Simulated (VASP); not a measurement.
# Counting the atoms in a cell of ZrC

ZrC in the cubic space group Fm3̄m, a = 4.666 Å. Cell and atoms were relaxed with PBEsol in VASP.

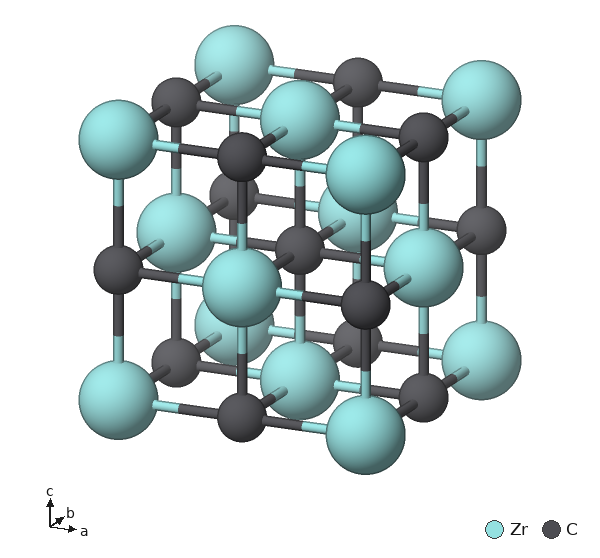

The picture shows more atoms than one cell owns: a corner is shared by eight cells, an edge by four and a face by two. That gives:

```
element        place  drawn  share of each  atoms
     Zr  at a corner      8            1/8      1
     Zr    on a face      6            1/2      3
      C   on an edge     12            1/4      3
      C       inside      1              1      1
```

So the cell holds 4 Zr and 4 C, which is four formula units of ZrC.

Its volume is 101.56 Å³ and the atoms in it weigh 412.94 u, so the density is 412.94 × 1.6605 / 101.56 = 6.75 g/cm³.

Cost of the run (VASP, cell relaxation, PBEsol, ZrC, 2 atoms, k-mesh 10×10×10, cutoff 400 eV): 26 s of wall time on 2 MPI ranks of AMD EPYC 7R43 (Zen 3), shared host.
